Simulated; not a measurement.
# Magnetic order in a calculation of Fe₂GeO₄

Fe₂GeO₄ in the cubic space group Fd3̄m. Collinear spins, PBEsol+U. Red arrows stand for moments up, blue ones for moments down; the arrows' direction in space is only a way to draw them. Other atoms are drawn small. Thin lines mark a cell that repeats in the calculation.

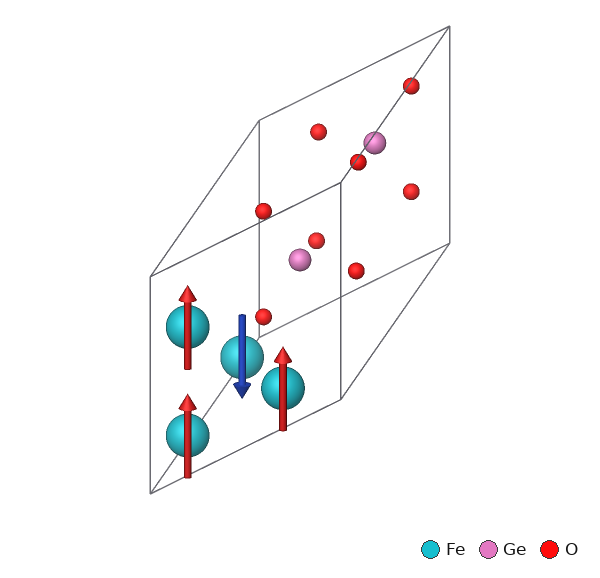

The Fe atoms carry 3.45 μB each, as the program attributes them to the atoms. The moments don't cancel: 8.00 μB remain in this cell. One run doesn't tell whether another order has a lower energy.

Measured cost: 3.3 min on 4 threads of Arm Neoverse V1, shared host (SCF, PBEsol+U, spin-polarised, Fe2GeO4, 14 atoms, k-mesh 6×6×6, cutoff 420 eV).
